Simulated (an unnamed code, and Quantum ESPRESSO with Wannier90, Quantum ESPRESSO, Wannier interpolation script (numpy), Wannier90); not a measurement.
## ZrTi in the unnamed code and in Quantum ESPRESSO with Wannier90

Aim: run one cell of ZrTi through two programs and see how far the Hall conductivities agree.

Method: PBE, plane waves, spinors with spin–orbit coupling; Wannier interpolation, in the unnamed code, and Quantum ESPRESSO with Wannier90.

### 1. The starting structure

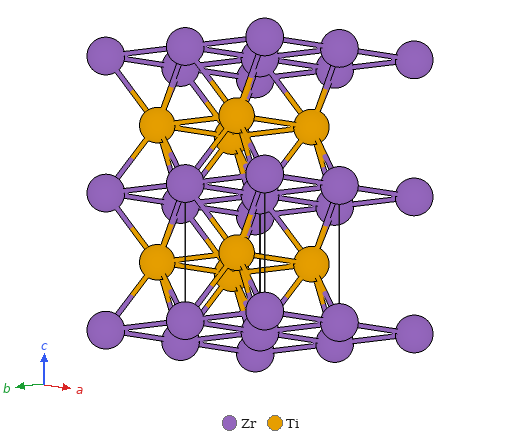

Start, viewed from a free direction; zirconium purple, titanium orange. 2×2×2 cells are drawn. Some periodic images of atoms are drawn too.

The cell is taken from the Materials Project. The cell comes from a database of computed structures and need not be a phase that has been made.

### 2. The state with spin–orbit coupling, the unnamed code

Without spin–orbit coupling the spin Hall conductivity of a non-magnetic crystal vanishes, so the run uses two-component states. It also sets the energy scale for the windows of the Wannier step. A path through the zone is solved too, as a test for the model.

input.yaml reads:

```yaml
crystal:
  lattice:
    - [3.1089941869, 0.0, 0.0]
    - [-1.5544970934, 2.6924679461, 0.0]
    - [0.0, 0.0, 4.920467]
  atoms:
    - { symbol: Zr, position: [0.0, 0.0, 0.0] }
    - { symbol: Ti, position: [0.33333333, 0.66666667, 0.5] }
kpoints:
  mp_grid: { grid: [8, 8, 4] }
  band_path:
    path:
      - [0.0, 0.0, 0.0]
      - [0.5, 0.0, 0.0]
      - [0.3333333333, 0.3333333333, 0.0]
      - [0.0, 0.0, 0.0]
      - [0.0, 0.0, 0.5]
      - [0.5, 0.0, 0.5]
    npoints: 15
scf:
  occupations: { method: fermi_dirac, width: 0.05 }
  n_extra_bands: 30
  max_iter: 120
  lower_state_search: "off"
hamiltonian:
  xc: pbe
  pseudopotentials: { kind: paw_fr, paw: { folder: soft_1 } }
magnetization:
  noncollinear: true
  spin_orbit: true
output:
  write_bands: true
  eigenvalues: true
checkpoint:
  write: ck
```

On the command line:

```console
> dft run input.yaml --threads 4 --pin off --max-ram 9216MiB --backend cpu --events-out ev --progress --plain --runs-dir out
```

Numbers of over 12 decimals in the logs are rounded to 6 here.

The program printed:

```text
scf.n_extra_bands = 30 over 24 filled bands (N_el = 24.0): the run solves 54 bands
Engine: dft, aarch64-unknown-linux-gnu
Pseudopotentials: kind: paw_fr
Pseudopotential: Zr, paw, valence charge 12, recommended cutoff 420 eV (normal), soft_1/Zr.paw
Pseudopotential: Ti, paw, valence charge 12, recommended cutoff 420 eV (normal), soft_1/Ti.paw
Functional definition: PBE
  parameter kappa = 0.804
[...]
k-point 0: bands = [... 20 lower, 14.1524, 14.1524, 14.1979, 14.1979, 14.3419, 14.3419, 14.4763, 14.4763, ... 26 higher]
  k-point 1: bands = [... 20 lower, 13.7562, 13.7562, 14.0196, 14.0239, 14.0481, 14.0481, 14.0786, 14.0786, ... 26 higher]
  k-point 2: bands = [... 20 lower, 13.4818, 13.4818, 13.5471, 13.5471, 14.0533, 14.0533, 14.0814, 14.0814, ... 26 higher]
  k-point 29: bands = [... 20 lower, 12.5202, 12.5322, 12.8626, 12.8815, 13.2284, 13.2356, 13.4429, 13.4791, ... 26 higher]
[key lines of the parts left out:]
SCF converged after 10 iterations
Magnetization: |M| = 0.0000 μB,  M = (+0.0000, +0.0000, +0.0000) μB
Free energy (F): -6684.321832 eV
Fermi energy:    13.480954 eV
```

Elapsed: 11 s, on 4 threads of Arm Neoverse V1, shared host; peak memory 0.58 GiB.

Read from the output:

```
Fermi energy : 13.48 eV
```

The run, held to time reversal, converged; its Fermi energy lies at 13.48 eV on this program's zero.

### 3. The Wannier set

The dense sums are done on a tight-binding model made from this coarse mesh. The frozen window covers the Fermi energy, where the model has to be best; the outer window reaches high to give the trial orbitals states to project on.

Trial orbitals: Zr 5s, Zr 5p, Zr 4d, Ti 4s, Ti 4p and Ti 3d (36 spinor functions). The windows are counted from the Fermi energy of the run before: outer to 33.1 eV above it, frozen to 3.0 eV.

input.yaml, the sections that differ from step 2:

```yaml
kpoints:
  mp_grid: { grid: [8, 8, 4] }
checkpoint:
  read: ck
output:
  wannier:
    kmesh: [5, 5, 3]
    projections:
      - { species: Zr, l: s, shell: 5 }
      - { species: Zr, l: p, shell: 5 }
      - { species: Zr, l: d, shell: 4 }
      - { species: Ti, l: s, shell: 4 }
      - { species: Ti, l: p, shell: 4 }
      - { species: Ti, l: d, shell: 3 }
    seedname: w
    disentanglement: { window: [7.48, 46.59], frozen_window: [7.48, 16.48] }
# crystal, scf, hamiltonian, magnetization: as in step 2
```

The program printed:

```text
Zr: the file doesn't list 5p, so it is added from the neutral free atom; the dataset's partial waves leave at most 6.4e-4 of an orbital's norm unspanned inside its sphere
Ti: the file doesn't list 4p, so it is added from the neutral free atom; the dataset's partial waves leave at most 1.9e-2 of an orbital's norm unspanned inside its sphere
[...]
Crystal: 2 atoms, lattice volume = 41.189 Å³
[...]
k-point 0: bands = [... 20 lower, 14.1524, 14.1524, 14.1979, 14.1979, 14.3419, 14.3419, 14.4763, 14.4763, ... 26 higher]
  k-point 1: bands = [... 20 lower, 13.7562, 13.7562, 14.0196, 14.0239, 14.0481, 14.0481, 14.0786, 14.0786, ... 26 higher]
  k-point 2: bands = [... 20 lower, 13.4818, 13.4818, 13.5471, 13.5471, 14.0533, 14.0533, 14.0814, 14.0814, ... 26 higher]
  k-point 29: bands = [... 20 lower, 12.5202, 12.5322, 12.8626, 12.8815, 13.2284, 13.2356, 13.4429, 13.4791, ... 26 higher]
[key lines of the parts left out:]
SCF converged after 3 iterations
Magnetization: |M| = 0.0000 μB,  M = (+0.0000, +0.0000, +0.0000) μB
Free energy (F): -6684.321832 eV
Fermi energy:    13.480954 eV
```

Wall time 13 s (4 threads); peak memory 0.61 GiB.

The run wrote the overlaps, projections and energies for the next step.

### 4. Sums over the zone

The spin Berry curvature peaks sharply where spin–orbit coupling splits states near the Fermi energy, so the sum is repeated on finer meshes, and a temperature smooths the occupation step.

A script picks the subspace from the projections, lowers the spread by a short descent, and takes spin and orbital operators from the orthonormalised projections. Pairs of states closer than 0.02 eV are damped in the spin and orbital sums (the key broadening serves the optics alone). Meshes are rounded to multiples of the Wannier mesh, and the results are averaged over the point group, which imposes its zeros and equalities. The tops of the windows are set anew from the energies on the Wannier mesh. The key l_leaves_out drops the listed p shells from the orbital operator. 

berry.in reads:

```
seed = w
model = projections
fermi_energy = 13.48095
temperature = 300
threads = 4
electrons = 8
meshes = 30 30 18  60 60 36  90 90 54
reduce_mesh = true
outer_window = 7.48 46.11
frozen_window = 7.48 16.48
subspace_iterations = 15
spread_steps = 150
start = atomic
l_leaves_out = 2 5  # p shells of the metals
broadening = 0.1
plane = -0.5 -0.5 -0.0  1 0 0  0 1 0
plane_points = 61
node_window = 0.2
node_mesh = 14
bands_file = bands.tsv
path = 0 0 0  0.5 0 0  0.33333333 0.33333333 0  0 0 0  0 0 0.5  0.5 0 0.5
check_window = 1.5
```

On the command line:

```console
> python berry.py berry.in
```

The program printed:

```text
Wannier interpolation of Berry-phase quantities

 bands 84, functions 36, k-points 75 (5 5 3), neighbours 8
 states in the outer window: 64 to 67; frozen: 14 to 20
 subspace: Omega_I = 36.8167 A^2 after 15 iterations; least singular value of the projections 5.74e-02; spread descent 150 steps; share on the trial orbitals 0.9896
 total spread 47.6425 A^2
   n      centre (A)                     spread (A^2)
   1    0.4968    0.4035    0.5303     1.5499
   2    0.5045    0.4011    0.5340     1.5541
   3    0.4497    0.4659   -0.5503     1.5610
   4    0.4909    0.4274   -0.5403     1.5468
   5   -0.5728    0.3306    0.5258     1.5446
   6   -0.5806    0.3355    0.5182     1.5533
[...]
sums are averaged over 24 operations of the point group (12 with time reversal)
 Fermi level of the model for 8 electrons at 300 K: 13.4542 eV (-27 meV from the typed one)

 bands on the path within 1.5 eV of the Fermi level: miss against the run's own, r.m.s. 21.1 meV, largest 158 meV (1584 levels)
 model ready after 26 s

 anomalous Hall conductivity at the Fermi level (S/cm)
   mesh            T = 0: yz          zx          xy    |  T: yz          zx          xy       seconds   points summed
   30   30   18          0.0         0.0         0.0  |         0.0         0.0         0.0      12.8     16200
   60   60   36          0.0         0.0         0.0  |         0.0         0.0         0.0       7.8      9975
   90   90   54          0.0         0.0         0.0  |         0.0         0.0         0.0      20.7     27750
 mesh 30 30 18: spin Hall z:xy x:yz y:zx    -165.6     -20.3      47.8; orbital    2527.6    5349.7    5049.4; Nernst   0.000   0.000   0.000
 mesh 60 60 36: spin Hall z:xy x:yz y:zx    -177.5       5.8      40.2; orbital    2552.6    5337.5    5023.3; Nernst   0.000   0.000   0.000
 mesh 90 90 54: spin Hall z:xy x:yz y:zx    -177.3       8.7      39.4; orbital    2552.7    5336.4    5023.0; Nernst   0.000   0.000   0.000
 largest part removed by the averaging on the shifted mesh 30 30 18 (noise of model and mesh): ahc 19, shc 13, ohc 242

 at the Fermi level, T = 300 K: states below 8.000, density of states 1.950 /eV a cell
[...]
plasma energies xx yy zz (eV):    3.653    3.653    3.154
[...]
spin Hall conductivity ((hbar/e) S/cm); rows current, columns field
   x         0.0        0.0        0.0
             0.0        0.0        8.7
             0.0      -39.4        0.0
   y         0.0        0.0       -8.7
             0.0        0.0        0.0
            39.4        0.0        0.0
   z         0.0     -177.3        0.0
           177.3        0.0        0.0
             0.0        0.0        0.0
 orbital (atom-centred) Hall conductivity ((hbar/e) S/cm); rows current, columns field
   x         0.0        0.0        0.0
             0.0        0.0     5336.4
             0.0    -5023.0        0.0
   y         0.0        0.0    -5336.4
             0.0        0.0        0.0
          5023.0        0.0        0.0
   z         0.0     2552.7        0.0
         -2552.7        0.0        0.0
             0.0        0.0        0.0
[...]
curvature map on 61 x 61 points: largest |Omega| x y z (A^2)      100.0      123.3       45.7

 touching points of neighbouring bands within 0.2 eV: 40 found (10 s; the search isn't exhaustive)
    k (fractional)              lower band  E-EF (eV)  Chern number
  -0.1338   0.1459   0.0186        7       0.123 line or unresolved
   0.2997   0.1440  -0.4972        9       0.043 line or unresolved
   0.0022  -0.1269  -0.3515        7       0.182 line or unresolved
   0.0033   0.0728   0.2698        5      -0.050 line or unresolved
   0.4362   0.4306  -0.2793        9       0.129 line or unresolved
   0.0000   0.0000  -0.3333        5       0.078 line or unresolved
  -0.0510  -0.0136   0.3048        5      -0.030 line or unresolved
  -0.1195  -0.0683   0.1038        7      -0.084 line or unresolved
   0.0054  -0.1313   0.3521        7       0.169 line or unresolved
   0.3182   0.2171  -0.4970       11       0.161 line or unresolved
   0.1423  -0.1510  -0.3890        7       0.011 line or unresolved
   0.1531   0.1616  -0.4854        9       0.145 line or unresolved
   0.1397  -0.0105  -0.0125        7       0.176 line or unresolved
   0.0126   0.1332   0.3568        7       0.117 line or unresolved
  -0.1364   0.1223  -0.4691        7      -0.143 line or unresolved
   0.4502  -0.2663  -0.4461        9      -0.123 line or unresolved
  -0.3112  -0.4693  -0.4999       11       0.157 line or unresolved
  -0.0039   0.1386  -0.3582        7       0.125 line or unresolved
  -0.2032   0.1055  -0.1333        7      -0.153 line or unresolved
   0.0335   0.0118  -0.3202        5       0.024 line or unresolved
   0.1440  -0.2974  -0.4778        9       0.167 line or unresolved
  -0.0649  -0.0971  -0.4065        7      -0.022 line or unresolved
   0.0578   0.1283   0.0133        6      -0.100 line or unresolved
   0.4510   0.2208   0.4996       11       0.124 line or unresolved
  -0.1515   0.3220   0.4850        9       0.130 line or unresolved
   0.2445   0.2648   0.4959       11       0.105 line or unresolved
   0.2577   0.4597   0.4830       11       0.064 line or unresolved
  -0.3370  -0.3459   0.2494       11       0.104 line or unresolved
  -0.3191  -0.3359  -0.2835       10       0.053 line or unresolved
  -0.3242  -0.3414  -0.2255       11       0.147 line or unresolved
  -0.4209  -0.2162  -0.4979       11       0.128 line or unresolved
   0.3682   0.3125   0.2442       11       0.130 line or unresolved
   0.3562   0.3185  -0.2327       11       0.132 line or unresolved
   0.2553   0.4906  -0.3780       11       0.194 line or unresolved
  -0.4017  -0.3819  -0.4994       11       0.121 line or unresolved
  -0.2633  -0.4756   0.3560       11       0.197 line or unresolved
  -0.3421  -0.3388   0.2729       10       0.062 line or unresolved
  -0.1246  -0.0617   0.0196        6      -0.100 line or unresolved
   0.3475   0.3128   0.2821       10       0.059 line or unresolved
   0.3089   0.3459   0.2864       10       0.056 line or unresolved

 done after 83 s
```

Elapsed: 84 s, on 4 threads; peak memory 0.42 GiB; 3.6 min of CPU time.

Counting electrons on the dense mesh moves the Fermi energy by -27 meV from the typed one; the mesh and smearing of the self-consistent run and the miss of the model all enter. All sums of the script use the moved value.

The model follows the run's bands within 1.5 eV of the Fermi energy to 21 meV r.m.s. and 158 meV at worst, inside the 50 and 400 meV that were set as limits.

On the meshes from coarse to fine the spin Hall component z:xy at 300 K reads -166, -178 and -177 (hbar/e) S/cm. The last step changes it by under 1 %, so at the Fermi energy the sum has settled for this model.

T = 300 K, mesh [90, 90, 54]. Table of spin Hall conductivity by shift of the Fermi energy, zero at the neutral filling; values in (hbar/e) S/cm:

```
shift of the Fermi energy (eV)   z:xy   x:yz   y:zx
                          -1.4    145    143   59.7
                          -1.2   -103   75.5  -3.60
                          -1.0  -31.5   90.9    114
                          -0.8  -27.4   46.6    232
                          -0.6   -128  -68.4   61.0
                          -0.4   -154   31.9    113
                          -0.2   -194  -28.7   16.5
                           0.0   -177   8.70   39.4
                           0.2    -50   -253  -85.2
                           0.4  -85.4   -483  -12.2
                           0.6   -505   -611   -237
                           0.8   -322   -830   -488
                           1.0  -61.3   -221   -5.2
                           1.2   19.6   -308  -86.6
                           1.4     80   -323  -66.6
```

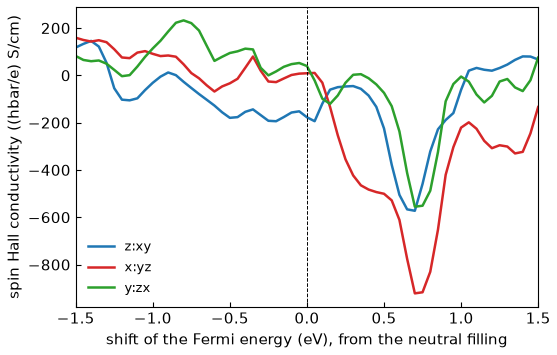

Spin Hall conductivity against shift of the Fermi energy.

### 5. The state with spin–orbit coupling, Quantum ESPRESSO

The second program starts from the same cell.

scf.in reads:

```
&control
  calculation = 'scf', prefix = 'w', outdir = './tmp', pseudo_dir = './pseudo'
/
&system
  ibrav = 0, nat = 2, ntyp = 2
  ecutwfc = 71
  occupations = 'smearing', smearing = 'fd', degauss = 0.003675
  nbnd = 55
  noncolin = .true., lspinorb = .true.
/
&electrons
  conv_thr = 1e-09, mixing_beta = 0.4, mixing_mode = 'plain', electron_maxstep = 100
/
CELL_PARAMETERS angstrom
 3.10899419 0.00000000 0.00000000
 -1.55449709 2.69246795 0.00000000
 0.00000000 0.00000000 4.92046700
ATOMIC_SPECIES
 Zr 1.0 Zr.upf
 Ti 1.0 Ti.upf
ATOMIC_POSITIONS crystal
 Zr 0.00000000 0.00000000 0.00000000
 Ti 0.33333333 0.66666667 0.50000000
K_POINTS automatic
 8 8 4 0 0 0
```

On the command line:

```console
> OMP_NUM_THREADS=1 mpirun -n 4 pw.x -nk 4 -in scf.in > scf.out
```

The program printed:

```text
[excerpt: banner, timings and solver notes left out]
Program PWSCF v.7.5 starts
     bravais-lattice index     =            0
     lattice parameter (alat)  =       5.8751  a.u.
     unit-cell volume          =     277.9543 (a.u.)^3
     number of atoms/cell      =            2
     number of atomic types    =            2
     number of electrons       =        24.00
     number of Kohn-Sham states=           55
[...]
Called by electrons:
     Called by c_bands:
     Called by *egterg:
     Called by h_psi:
     General routines
     Parallel routines
=------------------------------------------------------------------------------=
   JOB DONE.
=------------------------------------------------------------------------------=
=------------------------------------------------------------------------------=
   JOB DONE.
=------------------------------------------------------------------------------=
[key lines of the parts left out:]
!    total energy              =    -219.92848539 Ry
the Fermi energy is    13.6156 ev
convergence has been achieved in  10 iterations
```

Read from the output:

```
Fermi energy : 13.62 eV
```

The run, held to time reversal, converged; its Fermi energy lies at 13.62 eV on this program's zero.

### 6. States on the Wannier mesh

This interface needs every point of a uniform mesh, without symmetry, and many empty states for the outer window.

nscf.in reads:

```
&control
  calculation = 'nscf', prefix = 'w', outdir = './tmp', pseudo_dir = './pseudo', verbosity = 'low'
/
&system
  ibrav = 0, nat = 2, ntyp = 2
  ecutwfc = 71
  occupations = 'smearing', smearing = 'fd', degauss = 0.003675
  nbnd = 90
  noncolin = .true., lspinorb = .true.
  nosym = .true., noinv = .true.
/
&electrons
  conv_thr = 1e-09, mixing_beta = 0.4, mixing_mode = 'plain', electron_maxstep = 100, diago_full_acc = .true.
/
CELL_PARAMETERS angstrom
 3.10899419 0.00000000 0.00000000
 -1.55449709 2.69246795 0.00000000
 0.00000000 0.00000000 4.92046700
ATOMIC_SPECIES
 Zr 1.0 Zr.upf
 Ti 1.0 Ti.upf
ATOMIC_POSITIONS crystal
 Zr 0.00000000 0.00000000 0.00000000
 Ti 0.33333333 0.66666667 0.50000000
K_POINTS crystal
75
 0.0000000000 0.0000000000 0.0000000000 0.01333333
 0.0000000000 0.0000000000 0.3333333333 0.01333333
 0.0000000000 0.0000000000 0.6666666667 0.01333333
 ... (the rest of the uniform mesh)
```

On the command line:

```console
> OMP_NUM_THREADS=1 mpirun -n 4 pw.x -nk 4 -in nscf.in > nscf.out
```

The program printed:

```text
[excerpt: banner, timings and solver notes left out]
[banner, memory and clock lines left out]
     bravais-lattice index     =            0
     lattice parameter (alat)  =       5.8751  a.u.
     unit-cell volume          =     277.9543 (a.u.)^3
     number of atoms/cell      =            2
     number of atomic types    =            2
     number of electrons       =        24.00
     number of Kohn-Sham states=           90
     kinetic-energy cutoff     =      71.0000  Ry
     charge density cutoff     =     284.0000  Ry
[...]
33.5942  33.6348  34.2991  34.3387  35.6171  35.6674  37.2395  37.2827
    38.6805  38.7533  38.9647  39.0035  40.5238  40.5276  41.0998  41.1106
    42.4770  42.4987  44.0366  44.0443  44.8418  44.8701  45.4117  45.4276
    45.8185  45.8260  47.8453  47.8586  49.2941  49.3309  50.5831  50.5848
    50.9170  50.9828
     the Fermi energy is    13.5078 ev
     (compare with:    13.6156 eV, computed in scf)
     XML data file, pseudopotentials, collected wavefunctions
```

### 7. Overlaps, projections and spin matrices

Overlaps between neighbouring points give spreads and the position operator; the spin matrices serve the spin current.

pw2wan.in reads:

```
&inputpp
  outdir = './tmp', prefix = 'w', seedname = 'w'
  write_mmn = .true., write_amn = .true., write_spn = .true., spn_formatted = .true.
/
```

On the command line:

```console
> OMP_NUM_THREADS=1 mpirun -n 4 pw2wannier90.x -in pw2wan.in > pw2wannier90.out
```

The program printed:

```text
[excerpt: banner, timings and solver notes left out]
[banner, memory and clock lines left out]
     Reading nscf_save data
     ./tmp/w.save/
     IMPORTANT: XC functional enforced from input :
     Exchange-correlation= PBE
                           (   1   4   3   4   0   0   0)
     Any further DFT definition will be discarded
     Please, verify this is what you really want
     Reading collected, re-writing distributed wavefunctions
      Spin CASE ( non-collinear )
  Wannier mode is: standalone
  -----------------
  *** Reading nnkp
  -----------------
[...]
0.000000    0.000000    0.000000  1  1  1    1.000000
[... cut ...]
  *** Compute  A projections
  Number of local k points =       75
  AMN calculated
  ---------------
  *** Compute  M
  ---------------
  Number of local k points =       75
  MMN calculated
  ------------------
  *** Compute  Spin
  ------------------
  Number of local k points =       75
  SPIN calculated
  *** Orbital terms are not computed
  *** SHC terms are not computed
  ----------------
  *** Write bands
  ----------------
  *** Plot info is not printed
  *** Parity info is not printed
  ------------
  *** Stop pp
  ------------
     Internal routines:
     Internal routines:
```

(Part 1 of 2 ends here.)

[Logs and program files are shortened in this print: banners, set-up blocks, solver, clock and traceback lines can be left out without a mark of their own.]

[Logs are printed without paths, hosts, clocks, repeated set-up lines and the standing remarks that a program may print on its own settings, such as how far it seeks lower states.]

[Hosts, paths, dates, database ids (printed as entryN), source tags and the programs' standing remarks are cut or masked in the printed files.]

[Where a cell is said to come from a database of computed structures, the database is the Materials Project.]

[Lattice constants of own cells that a recipe calls measured were typed without a cited source.]
